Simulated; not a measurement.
# Si4H10: single points with varied inputs

Aim: run Si4H10 under a spread of inputs, and see what each costs and gives.

The runs use an electronic-structure code, Gaussian basis; the settings change from run to run.

## (1) The molecule

The structure was relaxed beforehand with PBE0-D4 in a triple-zeta def2 set.

SMILES `[SiH3][SiH2][SiH2][SiH3]`, 14 atoms, charge 0, spin multiplicity 1.

Atoms are counted from 1 here; the program's logs count them from 0.

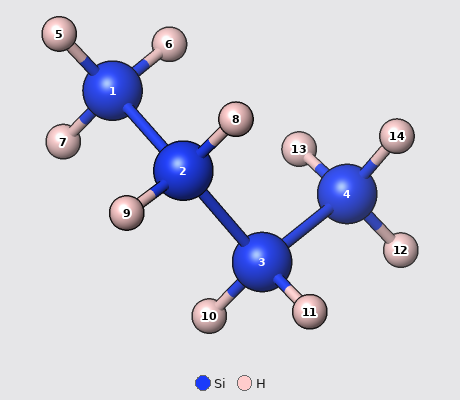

The geometry (silicon blue, hydrogen pink); atoms are numbered from 1 in the order of the file.

## (2) RPA/def2-TZVP

Options: charge +1, multiplicity 2, restricted open-shell orbitals, a grid of angular degree 47.

Contents of in.yaml:

```yaml
crystal:
  periodic: [false, false, false]
  atoms:
    - {symbol: Si, position_ang: [-0.421490, 2.102244, 1.007131]}
    - {symbol: Si, position_ang: [-1.565266, 0.167690, 0.360911]}
    - {symbol: Si, position_ang: [-0.310874, -0.999620, -1.230281]}
    - {symbol: Si, position_ang: [1.806230, -1.488149, -0.365658]}
    - {symbol: H, position_ang: [-1.216728, 2.900250, 1.978692]}
    - {symbol: H, position_ang: [0.872493, 1.730258, 1.640061]}
    - {symbol: H, position_ang: [-0.138626, 2.945088, -0.185842]}
    - {symbol: H, position_ang: [-1.771290, -0.702747, 1.552945]}
    - {symbol: H, position_ang: [-2.902770, 0.528941, -0.188070]}
    - {symbol: H, position_ang: [-0.161314, -0.154684, -2.448782]}
    - {symbol: H, position_ang: [-1.002606, -2.260566, -1.620564]}
    - {symbol: H, position_ang: [2.612451, -2.284313, -1.329648]}
    - {symbol: H, position_ang: [2.529444, -0.222393, -0.068669]}
    - {symbol: H, position_ang: [1.670356, -2.261999, 0.897784]}
basis:
  gaussian: {orbitals: def2-TZVP, final_grid: {core_spheres: 20, valence_spheres: 16, degree: 47}}
total_charge: 1
magnetization: {spin_polarized: false, initial_magnetization: 1}
hamiltonian: {xc: {name: HF}}
correlation: {method: rpa}
```

Started as:

```sh
dft run in.yaml --threads 4 --pin off --events-out ev --progress --plain --max-ram 10444MiB
```

Log:

```text
Functional definition: HF
  name "HF"
  cite "Fock, Z. Phys. 61, 126 (1930) doi:10.1007/BF01340294"
  parent pbe
  exchange = exact_x
  correlation = 0
1379 factors; integrals over basis functions are off by at most 8.3e-4 eV
mean field evaluation 1: about -31596.3987 eV, gradient 1.8e1 eV
mean field evaluation 2: about -31596.4266 eV, gradient 1.8e1 eV
mean field evaluation 4: about -31598.9295 eV, gradient 2.0e0 eV
mean field evaluation 8: about -31598.9860 eV, gradient 2.7e-1 eV
mean field evaluation 16: about -31598.7953 eV, gradient 1.8e0 eV
mean field evaluation 32: about -31598.9886 eV, gradient 2.4e-1 eV
mean field -31598.98915240 eV, -1161.2414327867 hartree, gradient 5.6e-6 eV, S^2 0.750000; 4 other end points of the search recorded, 0 dependent functions left out
mean field evaluation 64: about -31598.4904 eV, gradient 1.6e0 eV
20 core orbitals not correlated: weight in the atoms' cores, before any rotation towards them, 1.000 or more for the frozen orbitals, at most 0.000 for the correlated occupied ones
reference -31598.98915240 eV, -1161.2414327867 hartree; 13, 12 occupied and 175, 176 virtual orbitals, 1379 factors
Total energy: -31616.39878398 eV, -1161.8812249464 hartree
```

Run time: 17 s. Hardware: 4 threads of Arm Neoverse V1, shared host.

## (3) CCSDT/STO-3G

Set apart from the defaults: 2 DIIS vectors, high accuracy.

in.yaml: that of step 2 with these lines changed.

```diff
@@ -18,6 +18,5 @@
 basis:
-  gaussian: {orbitals: def2-TZVP, final_grid: {core_spheres: 20, valence_spheres: 16, degree: 47}}
-total_charge: 1
-magnetization: {spin_polarized: false, initial_magnetization: 1}
+  gaussian: {orbitals: STO-3G}
 hamiltonian: {xc: {name: HF}}
-correlation: {method: rpa}
+correlation: {method: ccsdt, diis_vectors: 2}
+accuracy: high
```

Same command.

Log, cut to the lines that bear on the results:

```text
Functional definition: HF
  name "HF"
  cite "Fock, Z. Phys. 61, 126 (1930) doi:10.1007/BF01340294"
  parent pbe
[...]
936 factors; integrals over basis functions are off by at most 1.1e-8 eV
[...]
mean field -31245.79989477 eV, -1148.2619669691 hartree, gradient 4.2e-8 eV, S^2 0.000000; 1 other end points of the search recorded, 0 dependent functions left out
20 core orbitals not correlated: weight in the atoms' cores, before any rotation towards them, 1.000 or more for the frozen orbitals, at most 0.000 for the correlated occupied ones
reference -31245.79989477 eV, -1148.2619669691 hartree; 13, 13 occupied and 13, 13 virtual orbitals, 936 factors
second order -4.34079727 eV of doubles, -0.00000000 eV of singles
cycle   1  -5.61985882 eV  change    -1.3e0 eV  update   9.6e-2
[...]
cycle  22  -6.37862478 eV  change  -5.2e-10 eV  update  5.0e-10
Total energy: -31252.17851955 eV, -1148.4963771060 hartree
```

Run time: 3.1 s. Hardware: 4 threads of Arm Neoverse V1, shared host.

T1 0.003.

## (4) LC-wPBE/STO-3G

Set apart from the defaults: unrestricted orbitals, high accuracy.

in.yaml: that of step 3 with these lines changed.

```diff
@@ -19,4 +19,5 @@
   gaussian: {orbitals: STO-3G}
-hamiltonian: {xc: {name: HF}}
-correlation: {method: ccsdt, diis_vectors: 2}
+magnetization: {spin_polarized: true, initial_magnetization: 0}
+hamiltonian: {xc: {name: LC-wPBE}}
 accuracy: high
+output: {forces: true}
```

Launched as before.

Log, cut to the lines that bear on the results:

```text
Functional definition: LC-wPBE
  name "LC-wPBE"
  cite "Vydrov & Scuseria, J. Chem. Phys. 125, 234109 (2006) doi:10.1063/1.2409292"
  cite "Heyd & Scuseria, J. Chem. Phys. 120, 7274 (2004) doi:10.1063/1.1668634"
  cite "Ernzerhof & Perdew, J. Chem. Phys. 109, 3313 (1998) doi:10.1063/1.476928"
  cite "Perdew, Burke & Ernzerhof, Phys. Rev. Lett. 77, 3865 (1996) doi:10.1103/PhysRevLett.77.3865"
  parent pbe
[...]
936 factors; integrals over basis functions are off by at most 1.1e-8 eV
435 factors; integrals over basis functions are off by at most 1.3e-9 eV
[...]
mean field -31296.88146669 eV, -1150.1391801126 hartree, gradient 4.8e-8 eV, S^2 0.000000; 0 other end points of the search recorded, 0 dependent functions left out
[...]
reference -31296.88146669 eV, -1150.1391801126 hartree; 33, 33 occupied and 13, 13 virtual orbitals, 936 factors
[...]
Atom 4 at    -1.216728     2.900250     1.978692 Å, force     0.697060    -0.612973    -0.794057 eV/Å
Atom 5 at     0.872493     1.730258     1.640061 Å, force    -1.050552     0.384016    -0.506828 eV/Å
Atom 6 at    -0.138626     2.945088    -0.185842 Å, force    -0.199539    -0.641455     1.026971 eV/Å
Atom 7 at    -1.771290    -0.702747     1.552945 Å, force     0.092977     0.740240    -0.995415 eV/Å
Atom 8 at    -2.902770     0.528941    -0.188070 Å, force     1.085183    -0.332987     0.498159 eV/Å
Atom 9 at    -0.161314    -0.154684    -2.448782 Å, force    -0.149511    -0.764611     0.969632 eV/Å
Atom 10 at    -1.002606    -2.260566    -1.620564 Å, force     0.571082     1.067073     0.268168 eV/Å
Atom 11 at     2.612451    -2.284313    -1.329648 Å, force    -0.614580     0.652139     0.830126 eV/Å
Atom 12 at     2.529444    -0.222393    -0.068669 Å, force    -0.531165    -1.084811    -0.222088 eV/Å
Atom 13 at     1.670356    -2.261999     0.897784 Å, force     0.188228     0.633152    -1.034295 eV/Å
Dipole moment:    -0.035084    -0.015542    -0.016377 e Å
```

Wall time 3.9 s (4 threads of Arm Neoverse V1, shared host).

Largest force 1.244 eV/Å, dipole 0.20 D, ⟨S²⟩ 0.000.

## (5) SPW92/cc-pVDZ

Options: charge -1, multiplicity 2, finite nuclei, the search for lower states set to light.

in.yaml: that of step 4 with these lines changed.

```diff
@@ -18,6 +18,6 @@
 basis:
-  gaussian: {orbitals: STO-3G}
-magnetization: {spin_polarized: true, initial_magnetization: 0}
-hamiltonian: {xc: {name: LC-wPBE}}
-accuracy: high
-output: {forces: true}
+  gaussian: {orbitals: cc-pVDZ, nuclear_model: gaussian}
+total_charge: -1
+magnetization: {spin_polarized: true, initial_magnetization: 1}
+hamiltonian: {xc: {name: SPW92}}
+scf: {lower_state_search: light}
```

Same command.

Log:

```text
Functional definition: SPW92
  name "SPW92"
  cite "Dirac, Proc. Camb. Phil. Soc. 26, 376 (1930) doi:10.1017/S0305004100016108"
  cite "Slater, Phys. Rev. 81, 385 (1951) doi:10.1103/PhysRev.81.385"
  cite "Perdew & Wang, Phys. Rev. B 45, 13244 (1992) doi:10.1103/PhysRevB.45.13244"
  exchange = slater_x
  correlation = pw_c
1532 factors; their error is unknown
mean field evaluation 1: about -31540.4761 eV, gradient 1.3e1 eV
mean field evaluation 2: about -31541.5831 eV, gradient 7.2e0 eV
mean field evaluation 4: about -31541.9665 eV, gradient 3.2e0 eV
mean field evaluation 8: about -31542.0722 eV, gradient 1.7e0 eV
mean field evaluation 16: about -31542.1245 eV, gradient 6.4e-2 eV
mean field evaluation 32: about -31542.1015 eV, gradient 1.1e-3 eV
mean field evaluation 64: about -31542.0947 eV, gradient 4.0e-2 eV
mean field -31542.10151203 eV, -1159.1508505627 hartree, gradient 4.6e-6 eV, S^2 0.750632; 10 other end points of the search recorded, 0 dependent functions left out
reference -31542.10156376 eV, -1159.1508524638 hartree; 34, 33 occupied and 88, 89 virtual orbitals, 1532 factors
Total energy: -31542.10156376 eV, -1159.1508524638 hartree
```

Run time: 7 s. Hardware: 4 threads of Arm Neoverse V1, shared host.

⟨S²⟩ 0.751.

## (6) PBE0/def2-SVP

This run has density fitting with def2-universal-jkfit, a grid of angular degree 23.

in.yaml: that of step 5 with these lines changed.

```diff
@@ -18,6 +18,3 @@
 basis:
-  gaussian: {orbitals: cc-pVDZ, nuclear_model: gaussian}
-total_charge: -1
-magnetization: {spin_polarized: true, initial_magnetization: 1}
-hamiltonian: {xc: {name: SPW92}}
-scf: {lower_state_search: light}
+  gaussian: {orbitals: def2-SVP, fitting: {mean_field: def2-universal-jkfit}, final_grid: {core_spheres: 8, valence_spheres: 7, degree: 23}}
+hamiltonian: {xc: {name: PBE0}}
```

Same command.

Log:

```text
Functional definition: PBE0
  name "PBE0"
  cite "Adamo & Barone, J. Chem. Phys. 110, 6158 (1999) doi:10.1063/1.478522"
  cite "Perdew, Burke & Ernzerhof, Phys. Rev. Lett. 77, 3865 (1996) doi:10.1103/PhysRevLett.77.3865"
  parent pbe
  parameter a = 0.25
  parameter kappa = 0.804
  parameter beta = 0.06672455060314922
  exchange = (1 - a)*pbe_x(kappa = kappa, mu = beta*pi^2/3) + a*exact_x
  correlation = pbe_c(beta = beta)
692 factors; integrals over basis functions are off by at most 3.4e-1 eV
mean field evaluation 1: about -31649.1763 eV, gradient 1.0e1 eV
mean field evaluation 2: about -31649.5680 eV, gradient 2.8e0 eV
mean field evaluation 4: about -31649.5991 eV, gradient 2.6e-1 eV
mean field evaluation 8: about -31649.5987 eV, gradient 9.0e-4 eV
mean field -31649.59872771 eV, -1163.1013003747 hartree, gradient 1.9e-5 eV, S^2 0.000000; 0 other end points of the search recorded, 0 dependent functions left out
reference -31649.59875789 eV, -1163.1013014838 hartree; 33, 33 occupied and 89, 89 virtual orbitals, 692 factors
Total energy: -31649.59875789 eV, -1163.1013014838 hartree
```

It took 0.8 s on 4 threads of Arm Neoverse V1, shared host.

(Part 1 of 2 ends here.)
